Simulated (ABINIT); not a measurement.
# TlBr (Fm-3m): one start, several treatments of the self-energy, part 2 of 2

How much does the gap of TlBr (Fm-3m) depend on the approximation to the self-energy?

ABINIT 10.8.3; LDA and many-body steps on it, plane waves. Known limits of the many-body steps: not at the basis limit; exchange with frozen shells missing; no spin-orbit coupling.

So far. Step 3 (Screening, 4×4×4 mesh, 113 bands, screening to 152.4 eV): Local fields lower ε∞ by 18 %. Step 4 (One-shot SEX): The gap on the mesh goes from 1.96 eV to 1.70 eV, a correction of −0.26 eV.

### Step 5. One-shot COHSEX

This step: one-shot COHSEX on LDA, plane waves, norm-conserving pseudopotentials.

run.abi reads:

```
acell 3*1.0 Angstrom
rprim 
  0.000000000000 3.342041763500 3.342041763500
  3.342041763500 -0.000000000000 3.342041763500
  3.342041763500 3.342041763500 0.000000000000
ntypat 2
znucl 81 35
natom 2
typat 1 2
xred 
  0.000000000000 0.000000000000 0.000000000000
  0.500000000000 0.500000000000 0.500000000000
pp_dirpath "pseudos"
pseudos "Tl.upf, Br.upf"
ecut 27
ngkpt 4 4 4
nshiftk 1
shiftk 0 0 0
kptopt 1
chksymbreak 0
istwfk *1
occopt 1
irdwfk 1
optdriver 4
nband 113
gwcalctyp 7
ecutsigx 27
symsigma 1
nkptgw 2
kptgw 
  0.5000000000 0.0000000000 0.0000000000
  0.0000000000 0.0000000000 0.0000000000
bdgw 
  8 13
  8 13
ecuteps 5.6
irdscr 1
indata_prefix "in"
outdata_prefix "out"
tmpdata_prefix "tmp"
```

On the command line:

```console
$ OMP_NUM_THREADS=1 mpirun -n 4 abinit run.abi > log
```

Numbers of over 12 decimals in the logs are rounded to 6 here.

Log:

```text
.Version 10.8.3 of ABINIT. v10.8.2 released Aug 2026.

 Symmetries : space group Fm -3 m (#225); Bravais cF (face-center cubic)
[... echo of the input left out ...]
== DATASET  1 ==================================================================
-   mpi_nproc: 4, omp_nthreads: 1 (-1 if OMP is not activated)

--- !DatasetInfo
iteration_state: {dtset: 1, }
dimensions: {natom: 2, nkpt: 8, mband: 113, nsppol: 1, nspinor: 1, nspden: 1, mpw: 3389, }
cutoff_energies: {ecut:  27.0, pawecutdg:  -1.0, }
electrons: {nelect:   2.00000000E+01, charge:   0.00000000E+00, occopt:   1.00000000E+00, tsmear:   1.00000000E-02, }

 SIGMA: Calculation of the GW corrections

 Based on a program developped by R.W. Godby, V. Olevano, G. Onida, and L. Reining.
 Incorporated in ABINIT by V. Olevano, G.-M. Rignanese, and M. Torrent.
.Using double precision arithmetic ; gwpc =  8

[... cell and pseudopotentials left out ...]
--------------------------------------------------------------------------------

 ==== K-mesh for the wavefunctions ====
 Number of points in the irreducible wedge :     8
[... list of points left out ...]
 Together with 48 symmetry operations and time-reversal symmetry
 yields    64 points in the full Brillouin Zone.

 ==== Q-mesh for screening function ====
 Number of points in the irreducible wedge :     8
[... list of points left out ...]
 Together with 48 symmetry operations and time-reversal symmetry
 yields    64 points in the full Brillouin Zone.

 vcoul_init : cutoff-mode = AUXILIARY_FUNCTION
 q-points for optical limit:   1
     1)      0.000010    0.000020    0.000030
 setmesh: FFT mesh size selected  =    45x   45x   45
          total number of points  =        91125

 Number of electrons calculated from density =   20.0000; Expected =   20.0000
[...]
number of omega for Sigma on real axis              0
 max omega for Sigma on real axis  [eV]           0.00
 zcut for avoiding poles [eV]                     0.10

 EPSILON^-1 parameters (SCR file):
 dimension of the eps^-1 matrix on file            331
 dimension of the eps^-1 matrix used               331
 number of plane-waves for wavefunctions          3383
 number of bands                                   113
 number of q-points in IBZ                           8
 number of frequencies                               2
 number of real frequencies                          1
 number of imag frequencies                          1

 matrix elements of self-energy operator (all in [eV])

 Perturbative Calculation

--- !SelfEnergy_ee
iteration_state: {dtset: 1, }
kpoint     : [   0.500,    0.000,    0.000, ]
spin       : 1
KS_gap     :    1.960
QP_gap     :    4.744
Delta_QP_KS:    2.784
data: !SigmaeeData |
     Band     E0 <VxcDFT>   SigX SigC(E0)      Z dSigC/dE  Sig(E)    E-E0       E
        8  -0.517 -12.650 -16.233   0.341   1.000   0.000 -15.893  -3.243  -3.760
        9  -0.517 -12.650 -16.233   0.341   1.000   0.000 -15.893  -3.243  -3.760
       10   0.887 -13.283 -15.695  -0.844   1.000   0.000 -16.539  -3.255  -2.369
[...]
--- !SelfEnergy_ee
iteration_state: {dtset: 1, }
kpoint     : [   0.000,    0.000,    0.000, ]
spin       : 1
KS_gap     :    7.607
QP_gap     :   10.839
Delta_QP_KS:    3.232
data: !SigmaeeData |
     Band     E0 <VxcDFT>   SigX SigC(E0)      Z dSigC/dE  Sig(E)    E-E0       E
[...]
12   6.931 -10.130  -6.056  -4.136   1.000   0.000 -10.192  -0.062   6.869
       13   6.931 -10.130  -6.056  -4.136   1.000   0.000 -10.192  -0.062   6.869

== END DATASET(S) ==============================================================
================================================================================

 -outvars: echo values of variables after computation  --------
           etotal      0.0000000000E+00
            nband         113
             nkpt           8
          spgroup         225
 [... the other variables as echoed above ...]

 Calculation completed.
```

Wall time 3.4 s (4 MPI ranks of Arm Neoverse V1, shared host); peak memory 0.71 GiB.

This step gave:

| Item | Value |
| --- | --- |
| quasiparticle gap on the points computed | 4.744 eV |
| starting gap on the mesh | 1.960 eV |
| k of the valence top | 0.5, 0, 0 |
| k of the conduction bottom | 0.5, 0, 0 |
| Z at the valence top | 1 |
| Z at the conduction bottom | 1 |
| least direct quasiparticle gap on the computed points | 4.744 eV |

Against one-shot SEX in ABINIT (4×4×4 mesh, 113 bands, screening to 152.4 eV, static), the gap moves by +3.045 eV.

### Step 6. One-shot Hartree-Fock

This step: one-shot Hartree-Fock on LDA, plane waves, norm-conserving pseudopotentials.

run.abi, as its differences from that of step 5:

```diff
@@ -24,4 +24,4 @@
 optdriver 4
-nband 113
-gwcalctyp 7
+nband 14
+gwcalctyp 5
 ecutsigx 27
@@ -35,4 +35,3 @@
   8 13
-ecuteps 5.6
-irdscr 1
+ixc_sigma 40
 indata_prefix "in"
```

Log:

```text
.Version 10.8.3 of ABINIT. v10.8.2 released Aug 2026.

 Symmetries : space group Fm -3 m (#225); Bravais cF (face-center cubic)
[... echo of the input left out ...]
== DATASET  1 ==================================================================
-   mpi_nproc: 4, omp_nthreads: 1 (-1 if OMP is not activated)

--- !DatasetInfo
iteration_state: {dtset: 1, }
dimensions: {natom: 2, nkpt: 8, mband: 14, nsppol: 1, nspinor: 1, nspden: 1, mpw: 3389, }
cutoff_energies: {ecut:  27.0, pawecutdg:  -1.0, }
[...]
Band     E0 <VxcDFT>   SigX SigC(E0)      Z dSigC/dE  Sig(E)    E-E0       E
[...]
12   6.931 -10.130  -6.056   0.000   1.000   0.000  -6.056   4.074  11.005
       13   6.931 -10.130  -6.056   0.000   1.000   0.000  -6.056   4.074  11.005

== END DATASET(S) ==============================================================
================================================================================

 -outvars: echo values of variables after computation  --------
           etotal      0.0000000000E+00
            nband          14
             nkpt           8
          spgroup         225
 [... the other variables as echoed above ...]

 Calculation completed.
```

The job ended after 3 s (4 MPI ranks; peak memory 0.32 GiB).

Numbers from this step:

| Quantity | Value |
| --- | --- |
| quasiparticle gap on the points computed | 7.654 eV |
| starting gap on the mesh | 1.960 eV |
| k of the valence top | 0.5, 0, 0 |
| k of the conduction bottom | 0.5, 0, 0 |
| least direct quasiparticle gap on the computed points | 7.654 eV |

Against one-shot SEX in ABINIT (4×4×4 mesh, 113 bands, screening to 152.4 eV, static), the gap moves by +5.955 eV.

### Step 7. The runs together

Times are wall times on 4 MPI ranks of Arm Neoverse V1, shared host, good to a factor of about two. A run's time includes the screening step that it read.

| run | mesh | bands | screening cutoff (eV) | DFT gap (eV) | gap on the mesh (eV) | direct (eV) | ε∞ used | time |
| --- | --- | --- | --- | --- | --- | --- | --- | --- |
| one-shot SEX | 4×4×4 | 113 | 152.4 | 1.960 | 1.699 | 1.699 | 5.17 | 37 s |
| one-shot COHSEX | 4×4×4 | 113 | 152.4 | 1.960 | 4.744 | 4.744 | 5.17 | 37 s |
| one-shot Hartree-Fock | 4×4×4 | - | - | 1.960 | 7.654 | 7.654 | - | 3 s |

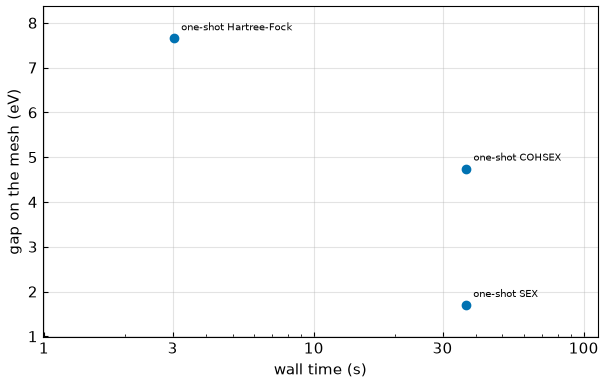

Result against wall time.

### Step 8. Results

```yaml
one_shot_sex: 1.699 eV
one_shot_cohsex: 4.744 eV
one_shot_hartree_fock: 7.654 eV
known_limits: not at the basis limit; exchange with frozen shells missing; no spin-orbit coupling
```

In words: One-shot COHSEX: +3.045 eV against one-shot SEX. One-shot Hartree-Fock: +5.955 eV against one-shot SEX. Static COHSEX lies above G0W0: it lacks the factor Z and overstates the Coulomb hole of the filled states. Bands and cutoff are finite, so the gap is not at the basis limit. The miss can reach some tenths of an eV and take either sign; the mesh is an error of its own. In the one-shot SEX runs levels were corrected at 2 k points alone, so a gap called «on the mesh» is the least over those, and an edge elsewhere would be missed. Where an edge is built on 6p states of lead, bismuth or thallium, scalar-relativistic gaps usually stand too wide, by a few tenths to over one eV. The norm-conserving file of at least one element keeps a d shell over frozen s and p shells of the same row. Exchange with those shells is missing from the self-energy, an error of 0.3 to 0.9 eV in cases checked, whose sign depends on which edge lies on those atoms. The many-body steps are scalar-relativistic: spin-orbit coupling is not in them.

[Paths, hosts, dates, memory and timing lines, banners, echoed tables and standing remarks are left out of the program output.]

[Logs are printed without paths, hosts, clocks, repeated set-up lines and the standing remarks that a program may print on its own settings, such as how far it seeks lower states.]

[Runs of the session that timed out or met a known fault of the program may be left out.]

[Hosts, paths, dates, database ids (printed as entryN), source tags and the programs' standing remarks are cut or masked in the printed files.]

[G0W0 gaps are taken among the corrected bands and points alone; a level outside them can change the order at an edge.]

[Where the unnamed code stands beside ABINIT at settings called matched, ABINIT's density can come from a denser mesh and the files from another edition; pairs whose starting gaps differed by over 0.03 eV were left out, so agreement reads better than it is.]
